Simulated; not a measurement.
## B_P in BP (F-43m), charge +2

Wanted: the geometry of B_P at charge +2 in BP (F-43m), and the states that it brings. We take a cell of 54 host atoms with 1 P taken out and 1 B put in.

Method: plane-wave PAW DFT, r2SCAN; relaxation and single points of a defect supercell at fixed charge in a uniform background.

## Step 1: Set-up

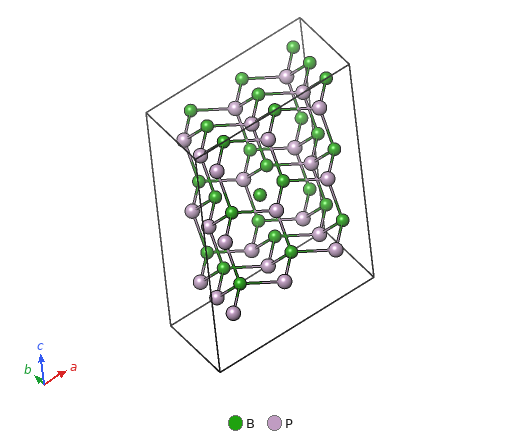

Start, viewed slightly off an axis; boron green, phosphorus pink.

The cell holds 54 atoms: 28 B and 26 P. Its edges and angles: a = 9.623 Å, b = 9.623 Å, c = 9.623 Å, α = 60.0°, β = 60.0°, γ = 60.0°. It derives from BP (space group F-43m). Nearest the centre at fractional (0.250, 0.583, 0.583): B10 at 0.00 Å, B35 at 1.96 Å, B29 at 1.96 Å, B17 at 1.96 Å, B33 at 1.96 Å, P16 at 3.21 Å, P6 at 3.21 Å, P22 at 3.21 Å. The cell carries charge +2.

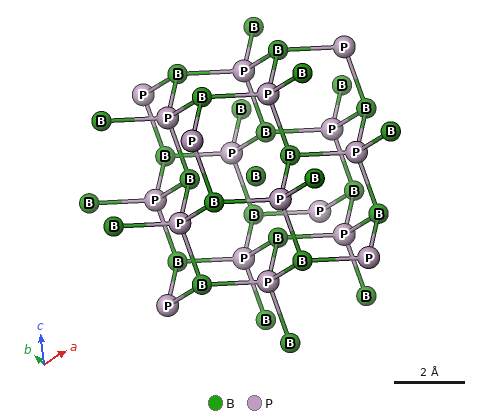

The atoms within 5 Å of the centre.

As a file:

```xyz
54
Lattice="0.0000 6.8048 6.8048 6.8048 0.0000 6.8048 6.8048 6.8048 0.0000" Properties=species:S:1:pos:R:3 pbc="T T T"
B     0.0000    0.0000    0.0000
P     3.4024    3.4024    3.4024
B     2.2683    2.2683    0.0000
P     5.6707    5.6707    3.4024
B     4.5365    4.5365    0.0000
P     7.9389    7.9389    3.4024
B     2.2683    0.0000    2.2683
P     5.6707    3.4024    5.6707
B     4.5365    2.2683    2.2683
B     7.9389    5.6707    5.6707
B     6.8048    4.5365    2.2683
P    10.2072    7.9389    5.6707
B     4.5365    0.0000    4.5365
P     7.9389    3.4024    7.9389
B     6.8048    2.2683    4.5365
P    10.2072    5.6707    7.9389
B     9.0731    4.5365    4.5365
P    12.4755    7.9389    7.9389
B     0.0000    2.2683    2.2683
P     3.4024    5.6707    5.6707
B     2.2683    4.5365    2.2683
P     5.6707    7.9389    5.6707
B     4.5365    6.8048    2.2683
P     7.9389   10.2072    5.6707
B     2.2683    2.2683    4.5365
P     5.6707    5.6707    7.9389
B     4.5365    4.5365    4.5365
P     7.9389    7.9389    7.9389
B     6.8048    6.8048    4.5365
P    10.2072   10.2072    7.9389
B     4.5365    2.2683    6.8048
P     7.9389    5.6707   10.2072
B     6.8048    4.5365    6.8048
P    10.2072    7.9389   10.2072
B     9.0731    6.8048    6.8048
P    12.4755   10.2072   10.2072
B     0.0000    4.5365    4.5365
P     3.4024    7.9389    7.9389
B     2.2683    6.8048    4.5365
P     5.6707   10.2072    7.9389
B     4.5365    9.0731    4.5365
P     7.9389   12.4755    7.9389
B     2.2683    4.5365    6.8048
P     5.6707    7.9389   10.2072
B     4.5365    6.8048    6.8048
P     7.9389   10.2072   10.2072
B     6.8048    9.0731    6.8048
P    10.2072   12.4755   10.2072
B     4.5365    4.5365    9.0731
P     7.9389    7.9389   12.4755
B     6.8048    6.8048    9.0731
P    10.2072   10.2072   12.4755
B     9.0731    9.0731    9.0731
P    12.4755   12.4755   12.4755
```

Screening for the image-charge correction: ε∞ = 9.31, ε0 = 9.42, computed on the host (DFPT, PBEsol, on the r2SCAN cell), and a cell off the functional's own equilibrium shifts the ionic part.

The cell's shortest repeat is 9.6 Å.

## Step 2: Geometry, r2SCAN

Random displacements of about 0.05 Å break the site symmetry at the start, so that the relaxation can reach a distorted minimum if there is one. Forces are taken on a 2×2×2 shifted mesh. The cell holds 2 electrons fewer than the neutral one, with a uniform background that keeps it neutral on the whole.

The input, qp2.relax/input.yaml:

```yaml
crystal:
  lattice:
    - [0.0, 2.26826757, 2.26826757]
    - [2.26826757, 0.0, 2.26826757]
    - [2.26826757, 2.26826757, 0.0]
  atoms:
    - { symbol: B, position: [0.0, 0.0, 0.0] }
    - { symbol: P, position: [0.75, 0.75, 0.75] }
  supercell: [3, 3, 3]
  defects: [{ substitution: { at: 9, symbol: B } }]
total_charge: 2
basis:
  ecutwfc: 500
  xc_grid: 2
hamiltonian:
  xc: r2scan
kpoints:
  mp_grid: { grid: [2, 2, 2], shift: [0.5, 0.5, 0.5] }
scf:
  occupations: { method: fixed }
  max_iter: 60
output:
  forces: true
  charged_corrections: { epsilon: 9.31, static_epsilon: 9.42 }
relax:
  f_tol: 0.02
  max_steps: 80
  random_displacement: { amplitude: 0.05, seed: 2603 }
checkpoint:
  write: "../qp2.relax.run"
  compress: false
  write_wavefunctions: true
  write_every: 100000
```

Run with:

```console
> dft run input.yaml --threads 4 --pin off --max-ram 7536MiB --backend cpu --events-out ev --progress --plain --runs-dir out
```

Numbers of over 12 decimals in the logs are rounded to 6 here.

Log:

```text
[... repeated set-up lines and file paths are left out, and long positions are rounded to six places ...]
Engine: dft, aarch64-unknown-linux-gnu
Pseudopotentials: kind: paw
Pseudopotential: B, paw, valence charge 3, recommended cutoff 500 eV (meta_gga), B.paw
Pseudopotential: P, paw, valence charge 5, recommended cutoff 500 eV (meta_gga), P.paw
Functional definition: r2SCAN
  parameter k0 = 0.174
  parameter k1 = 0.065
  parameter a1 = 4.9479
  exchange = r2scan_x(k0 = k0, k1 = k1, a1 = a1)
  correlation = r2scan_c
Crystal: 54 atoms, lattice volume = 630.197 Å³
Basis set: ecut = 500 eV, 16049 PW (Γ), exchange–correlation on 144×144×144 points (8 copies of the dense FFT grid, shifted against one another)
Bands: 160, of which v1, the nominal top of the filled ones, is band 106 counted from 1 (105 counted from 0)
Symmetry: 1 space group operations
k-points: 4 of 8 (time reversal used)
Non-local potential: B, projectors of the file, l = 0: 2, l = 1: 2, l = 2: 1
Non-local potential: P, projectors of the file, l = 0: 2, l = 1: 2, l = 2: 2
PAW form: soft (Blöchl's): semilocal exchange-correlation on the pseudo side does not see the compensation charge
PAW frozen core: B, regenerated for the run's functional (the file was generated under x = pbe(κ = 0.804, μ = 0.219515), c = pbe(β = 0.066725))
PAW frozen core: P, regenerated for the run's functional (the file was generated under x = pbe(κ = 0.804, μ = 0.219515), c = pbe(β = 0.066725))
PAW one-centre angular grid: B, 302 points (default); XC on 160 Gauss nodes
PAW one-centre angular grid: P, 302 points (default); XC on 160 Gauss nodes
Initial density: superposition of atomic densities (neutral atoms scaled as one to the charged cell's electrons: chi_scale 0, normalization atom), corrected by the library's trained network
Initial wavefunctions: pseudopotential atomic-orbital guess
Functional: x = r2scan, c = r2scan; τ floored in thin density (d = 2e-4 eV/Å³)
SCF iter   1: F=—  HF=-24159.601791 eV  |F-HF|=—  |Δ(HF+E_count)|=         —  Δρ=1.17e-2  dr2=3.95e0  dr2_τ=3.26e0  ethr=1.77e-3  ⟨swp⟩=5.8  Hψ=2272  notcnv=0  defer=208
preconditioner: auto → Resta (q_TF=auto, 2.275 Å⁻¹)  ε∞=4.6  [insulator: Δε(μ)=0.097 eV  Ē_g=11.335 eV  n_scr=136 (ndim 8)  ℏωp=21.5 eV  f_vac=0.000  ε∞_Penn≈4.6]
SCF iter   2: F=—  HF=-24160.051838 eV  |F-HF|=—  |Δ(HF+E_count)|=   4.50e-1  Δρ=5.69e-3  dr2=7.94e-1  dr2_τ=4.65e-2  ethr=1.77e-3  ⟨swp⟩=3.5  Hψ=888  notcnv=0  defer=208
SCF iter   3: F=—  HF=-24159.965867 eV  |F-HF|=—  |Δ(HF+E_count)|=   8.60e-2  Δρ=2.62e-3  dr2=3.38e-2  dr2_τ=5.68e-4  ethr=3.75e-4  ⟨swp⟩=2.2  Hψ=562  notcnv=0  defer=208
SCF iter   4: F=—  HF=-24159.961971 eV  |F-HF|=—  |Δ(HF+E_count)|=   3.90e-3  Δρ=3.97e-4  dr2=2.15e-3  dr2_τ=1.90e-4  ethr=1.60e-5  ⟨swp⟩=3.0  Hψ=791  notcnv=0  defer=208
SCF iter   5: F=—  HF=-24159.961398 eV  |F-HF|=—  |Δ(HF+E_count)|=   5.73e-4  Δρ=1.51e-4  dr2=1.38e-4  dr2_τ=1.47e-5  ethr=1.01e-6  ⟨swp⟩=2.0  Hψ=807  notcnv=0  defer=208
SCF iter   6: F=-24159.961405 eV  HF=-24159.961407 eV  |F-HF|=1.64e-6  |Δ(HF+E_count)|=   8.55e-6  Δρ=3.33e-5  dr2=9.37e-6  dr2_τ=7.64e-7  ethr=4.72e-9  ⟨swp⟩=3.0  Hψ=2309  notcnv=0
SCF 1 converged in 6 iterations: F = -24159.961405 eV  dr2 = 9.37e-6
  greatest PAW one-centre occupation: 0.777 electrons in one spin orbital (limit 2), on the P atom at site 27 (counted from 0), in its partial waves of l = 0
relax step   1: F+E_penalty+E_count = -24159.96140493 eV  Δ(F+E_penalty+E_count) = +0.000e0 eV  max|allowed force component| = 1.688e0 eV/Å  Δτ_max = 0.0000 Å  (6 SCF iters, dr2 threshold 1.00e-5 eV, accepted)
[... the SCF cycles and remarks between the steps are left out from here to the last step ...]
relax step   2: F+E_penalty+E_count = -24161.23633085 eV  Δ(F+E_penalty+E_count) = -1.275e0 eV  max|allowed force component| = 9.874e-1 eV/Å  Δτ_max = 0.1005 Å  (6 SCF iters, dr2 threshold 1.00e-4 eV, accepted)
relax step   3: F+E_penalty+E_count = -24161.63254492 eV  Δ(F+E_penalty+E_count) = -3.962e-1 eV  max|allowed force component| = 1.287e-1 eV/Å  Δτ_max = 0.0663 Å  (5 SCF iters, dr2 threshold 6.09e-5 eV, accepted)
relax step   4: F+E_penalty+E_count = -24161.63922275 eV  Δ(F+E_penalty+E_count) = -6.678e-3 eV  max|allowed force component| = 8.187e-2 eV/Å  Δτ_max = 0.0233 Å  (6 SCF iters, dr2 threshold 1.04e-6 eV, accepted)
relax step   5: F+E_penalty+E_count = -24161.64202642 eV  Δ(F+E_penalty+E_count) = -2.804e-3 eV  max|allowed force component| = 5.239e-2 eV/Å  Δτ_max = 0.0131 Å  (6 SCF iters, dr2 threshold 4.19e-7 eV, accepted)
relax step   6: F+E_penalty+E_count = -24161.64405629 eV  Δ(F+E_penalty+E_count) = -2.030e-3 eV  max|allowed force component| = 1.630e-2 eV/Å  Δτ_max = 0.0191 Å  (5 SCF iters, dr2 threshold 1.11e-6 eV, accepted)
iter 1 solved again at ethr=5.05e-10 eV; its pass at ethr=3.10e-3 eV (dr2=1.07e-6 eV) is discarded
SCF iter   1: F=—  HF=-24161.644056 eV  |F-HF|=—  |Δ(HF+E_count)|=         —  Δρ=1.59e-5  dr2=1.07e-6  dr2_τ=1.28e-8  ethr=5.05e-10  ⟨swp⟩=1.0  Hψ=1512  notcnv=0  defer=208
SCF iter   2: F=—  HF=-24161.644056 eV  |F-HF|=—  |Δ(HF+E_count)|=   2.91e-7  Δρ=9.84e-6  dr2=4.00e-7  dr2_τ=2.89e-9  ethr=5.05e-10  ⟨swp⟩=1.0  Hψ=453  notcnv=0  defer=208
SCF iter   3: F=-24161.644056 eV  HF=-24161.644056 eV  |F-HF|=5.98e-9  |Δ(HF+E_count)|=   2.10e-7  Δρ=1.07e-6  dr2=1.32e-8  dr2_τ=1.17e-9  ethr=4.72e-11  ⟨swp⟩=3.2  Hψ=2230  notcnv=0
SCF 7 converged in 3 iterations: F = -24161.644056 eV  dr2 = 1.32e-8
relax step   7: F+E_penalty+E_count = -24161.64405642 eV  Δ(F+E_penalty+E_count) = -1.329e-7 eV  max|allowed force component| = 1.654e-2 eV/Å  Δτ_max = 0.0000 Å  (3 SCF iters, accepted)
NSCF: frozen V_eff on 4 k-points
the band table was solved once a step of the walk had ended and its energy, with any forces and stress, was formed, with the checks that follow a solve (3773 applications of the Hamiltonian). They found nothing against the state; [...]
iter 1 solved again at ethr=6.20e-12 eV; its pass at ethr=3.10e-3 eV (dr2=1.31e-8 eV) is discarded
SCF iter   1: F=—  HF=-24161.644056 eV  |F-HF|=—  |Δ(HF+E_count)|=         —  Δρ=1.07e-6  dr2=1.32e-8  dr2_τ=1.17e-9  ethr=6.20e-12  ⟨swp⟩=1.0  Hψ=1776  notcnv=0
SCF iter   2: F=-24161.644056 eV  HF=-24161.644056 eV  |F-HF|=9.39e-10  |Δ(HF+E_count)|=  3.20e-10  Δρ=5.48e-7  dr2=1.76e-9  dr2_τ=6.71e-11  ethr=6.20e-12  ⟨swp⟩=3.2  Hψ=1394  notcnv=0
SCF 8 converged in 2 iterations: F = -24161.644056 eV  dr2 = 1.76e-9
NSCF: frozen V_eff on 4 k-points
the band table was solved once a step of the walk had ended and its energy, with any forces and stress, was formed, with the checks that follow a solve (2401 applications of the Hamiltonian). They found nothing against the state; [...]
SCF converged after 2 iterations
Free energy (F): -24161.644056 eV
Harris-Foulkes:  -24161.644056 eV  (|F-HF|=9.39e-10)
Internal energy: -24161.644056 eV  (E = F + TS)
E sigma→0 (E₀):  -24161.644056 eV
Fermi energy:    8.439410 eV
--- Per-component energies (eV) ---
  E_band       = 466.424113
  E_kinetic    = 3187.927000
  E_local      = -1782.380226  (includes V_loc(G=0)·N_el)
  E_nonlocal   = 1166.337783
  E_hartree    = 445.819622
  E_xc         = -2398.397836
  E_vxc        = -2847.571343  (∫ρ·V_xc dr)
  E_paw        = -17209.160560  (= ΣΔE_a)
  E_vpaw       = -279.775588  (= ΣTr[D̂ρ^β])
  E_aug_tail   = -0.000027  (compensation charges beyond the density's cutoff)
  E_vtau       = 130.247327  (kinetic-family band-sum trace: ∫τ·v_τ [+ j·A + Jᵃ·Aᵃ] dr)
  E_ewald      = -7568.911539
  E_core_change = -2.878274  (= ΣΔE_core)
  E_smearing   = -0.000000  (= −TS)
  E_closure    = -0.000000  (closes the sum)
  E_deformation_potential = 32.173817  (in the stress; not in F)
  Σ components = -24161.644056   (vs F -24161.644056, Δ=0.00e0)
--- Forces (eV/Å), atoms counted from 1 ---
  atom   1  B     -0.00237790    -0.00149973    -0.00052361
  atom   2  P      0.00771689     0.00445748    -0.00069667
  [... 7 atoms left out ...]
  atom  10  B     -0.00836079    -0.00817445    -0.00899162
  [... 1 atom left out ...]
  atom  12  P     -0.00471866    -0.00243993     0.00053817
  [... 3 atoms left out ...]
  atom  16  P     -0.00128979    -0.00209350    -0.00257163
  atom  17  B     -0.00366952    -0.00651738    -0.00469115
  [... 10 atoms left out ...]
  atom  28  P     -0.00023489    -0.00220444    -0.00552451
  atom  29  B     -0.00701694     0.00171811    -0.00685198
  [... 3 atoms left out ...]
  atom  33  B     -0.00937825    -0.00422295     0.00192246
  [... 1 atom left out ...]
  atom  35  B      0.01015068     0.01657459     0.01424876
  [... 12 atoms left out ...]
  atom  48  P      0.00283703     0.00272598     0.00636291
  [... 3 atoms left out ...]
  atom  52  P      0.00041353     0.00523766     0.00412781
  [... 2 atoms left out ...]
  max |Σ_I F_I| component: 1.17e-3 eV/Å
--- Charged-cell corrections in eV (Makov–Payne, q = +2.000 e, ε = 9.420) ---
  F (periodic)     = -24161.644056  (uncorrected; the corrections below are reported, never added to it)
  E_corr1          = +1.029939  (monopole, q²α_M/2εL)
  F Makov-Payne    = -24160.614117  (F + E_corr1; no measured alignment; for a localised charge, not one spread in a band: unchecked)
  no potential alignment in this run, which stands beside a crystal: run the host's input off dft write-host-input, and read the two finished runs by dft place-levels (neither reads a slab, a wire or a sheet, whose cell leaves a vacuum)
--- Band table (eV) ---
  k-point 0: bands = ["-7.0200", "-5.9975", "-5.3670", "-5.3668", [... 152 left out ...] "15.0700", "15.2064", "15.2066", "15.6427"]
  k-point 1: bands = ["-6.6809", "-6.3333", "-5.9852", "-5.6833", [... 152 left out ...] "15.2557", "15.4269", "15.4373", "15.6402"]
  [... further k-points left out ...]
--- Relaxed structure (7 steps of the walk, 7 accepted, 0 SCFs on fresh bases) ---
  F+E_penalty+E_count = -24161.64405642 eV   max|allowed force component| = 1.654e-2 eV/Å
  atoms:
    - { symbol: B, position: [-0.000807, 0.000890, -0.000426] }
    - { symbol: P, position: [0.249795, 0.251186, 0.249801] }
    [... 7 atoms left out ...]
    - { symbol: B, position: [0.247197, 0.581624, 0.580279] }
    [... 1 atom left out ...]
    - { symbol: P, position: [0.249030, 0.583483, 0.913789] }
    [... 3 atoms left out ...]
    - { symbol: P, position: [0.249041, 0.915127, 0.582142] }
    - { symbol: B, position: [0.014356, 0.663203, 0.661864] }
    [... 10 atoms left out ...]
    - { symbol: P, position: [0.580654, 0.583492, 0.582146] }
    - { symbol: B, position: [0.328746, 0.348863, 0.661829] }
    [... 3 atoms left out ...]
    - { symbol: B, position: [0.328710, 0.663206, 0.347505] }
    [... 1 atom left out ...]
    - { symbol: B, position: [0.329759, 0.664291, 0.662930] }
    [... 12 atoms left out ...]
    - { symbol: P, position: [0.919566, 0.583888, 0.913922] }
    [... 3 atoms left out ...]
    - { symbol: P, position: [0.919561, 0.915265, 0.582561] }
    [... 2 atoms left out ...]
```

Wall time 3 min (4 threads of Arm Neoverse V1, shared host); peak memory 3 GiB.

The steps of the relaxation:

| step | energy less that of the first step (eV) | largest force component (eV/Å) |
| --- | --- | --- |
| 1 | 0.0000 | 1.6877 |
| 2 | -1.2749 | 0.9874 |
| 3 | -1.6711 | 0.1287 |
| 4 | -1.6778 | 0.0819 |
| 5 | -1.6806 | 0.0524 |
| 6 | -1.6827 | 0.0163 |
| 7 | -1.6827 | 0.0165 |

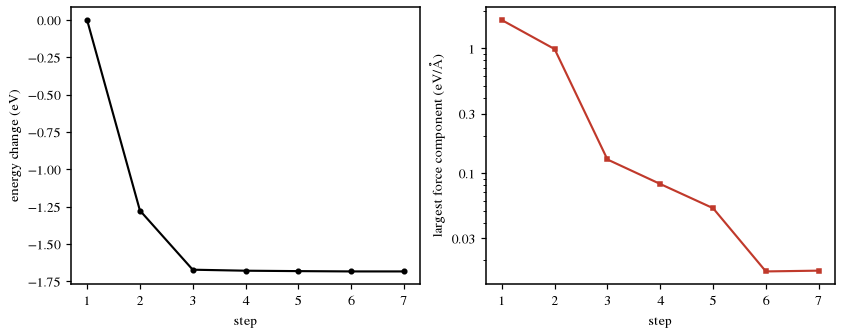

Energy and largest force along the relaxation.

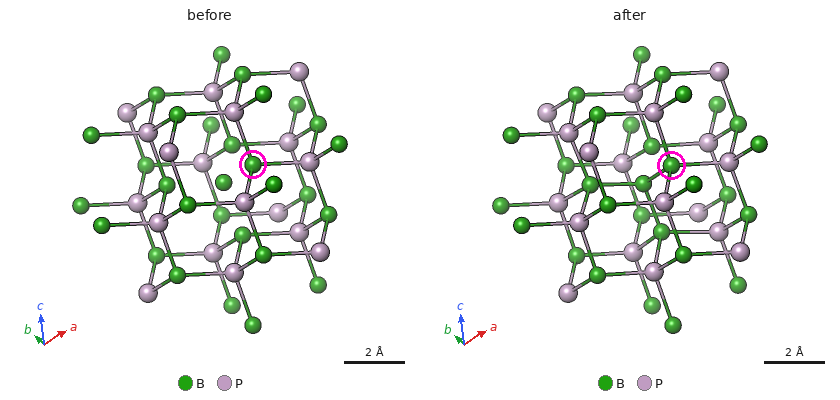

Before and after: the atoms that start within 5 Å of the centre. B29, which moves most, is ringed if it is among them.

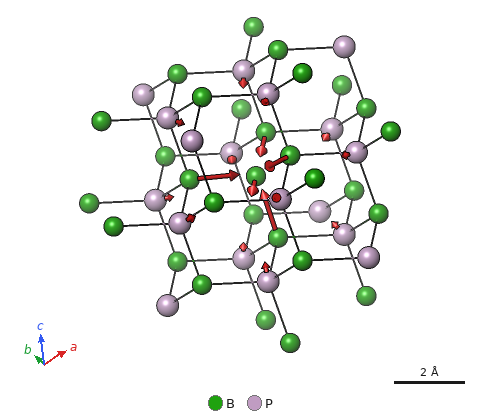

Displacements in the relaxation from the typed sites near the centre, exaggerated, the mean shift taken out; the longest in the cell stands for 0.12 Å.

The atoms that moved most (Å, from the sites as typed, ahead of the random displacement, the mean shift of all atoms taken out):

| atom | dx | dy | dz | length |
| --- | --- | --- | --- | --- |
| B29 | 0.070 | -0.060 | 0.070 | 0.115 |
| B33 | 0.070 | 0.069 | -0.060 | 0.115 |
| B17 | -0.059 | 0.069 | 0.069 | 0.115 |
| B35 | -0.045 | -0.045 | -0.045 | 0.078 |
| B10 | -0.036 | -0.035 | -0.035 | 0.061 |
| P28 | -0.010 | -0.022 | -0.022 | 0.033 |
| P12 | -0.022 | -0.022 | -0.010 | 0.032 |
| P16 | -0.022 | -0.010 | -0.022 | 0.032 |

The largest force component ends at 0.0165 eV/Å, within the tolerance of 0.02 eV/Å. The energy fell by 1.68 eV, counted from the randomly displaced start.

Neighbours of B10 at the end:

| atom | distance (Å) |
| --- | --- |
| B29 | 1.830 |
| B33 | 1.830 |
| B17 | 1.831 |
| B35 | 1.948 |
| P8 | 3.128 |
| P4 | 3.128 |
| P46 | 3.128 |
| P48 | 3.183 |
| P52 | 3.183 |
| P26 | 3.183 |
| P6 | 3.183 |
| P14 | 3.183 |
| P22 | 3.183 |
| P28 | 3.227 |
| P12 | 3.227 |
| P16 | 3.227 |

(Part 1 of 2 ends here.)

[Logs are printed without paths, hosts, clocks, repeated set-up lines and the standing remarks that a program may print on its own settings, such as how far it seeks lower states.]

[Hosts, paths, dates, database ids (printed as entryN), source tags and the programs' standing remarks are cut or masked in the printed files.]

[A defect's name tells the site on which it was built; relaxed atoms can leave that site.]

[For some hosts the program warned that the k-mesh of the response run may be too coarse for force constants and the static dielectric constant; such warnings are not shown here.]
